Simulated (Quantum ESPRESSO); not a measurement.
# Zone-centre vibrations of LiF

Griceite (LiF, space group Fm3̄m, No. 225); a = 3.905 Å. The modes were computed with LDA in Quantum ESPRESSO (a plane-wave cutoff of 1252 eV and 12 × 12 × 12 k-points), at the computed lattice constants. Each line is drawn with a width of 10 cm⁻¹, chosen for the plot; the lines are those of transverse modes, and the longitudinal ones of polar modes lie higher.

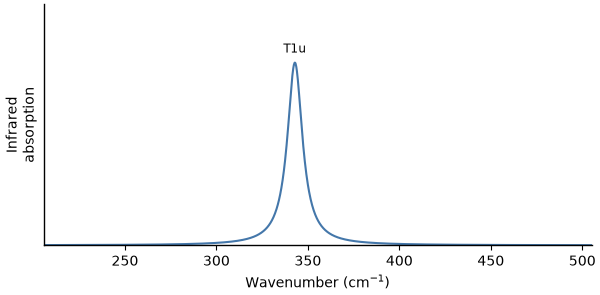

With two atoms in the primitive cell there are 3 optical modes. The two transverse ones lie at 342.9 cm⁻¹; the longitudinal one is lifted by its electric field.

Wall times in the study that this comes from, which may hold more runs than are used here (LDA, LiF, 2 atoms, k-mesh 12×12×12, cutoff 92 Ry), on shared hosts:

| program | run | hardware | wall time |
| --- | --- | --- | --- |
| Quantum ESPRESSO's pw.x | SCF | 4 MPI ranks of Intel Xeon Platinum 8375C at 2.90GHz (Ice Lake) | 2.7 s |
| Quantum ESPRESSO's ph.x | phonons by linear response | 4 MPI ranks of Intel Xeon Platinum 8375C at 2.90GHz (Ice Lake) | 22 s |
| Quantum ESPRESSO's dynmat.x | zone-centre modes, IR and Raman | 1 thread of Intel Xeon Platinum 8375C at 2.90GHz (Ice Lake) | 0.57 s |

Each time is that of one step. Some steps read the files of earlier runs, which need not all be listed here.

[This study's Quantum ESPRESSO runs used version 7.5.]
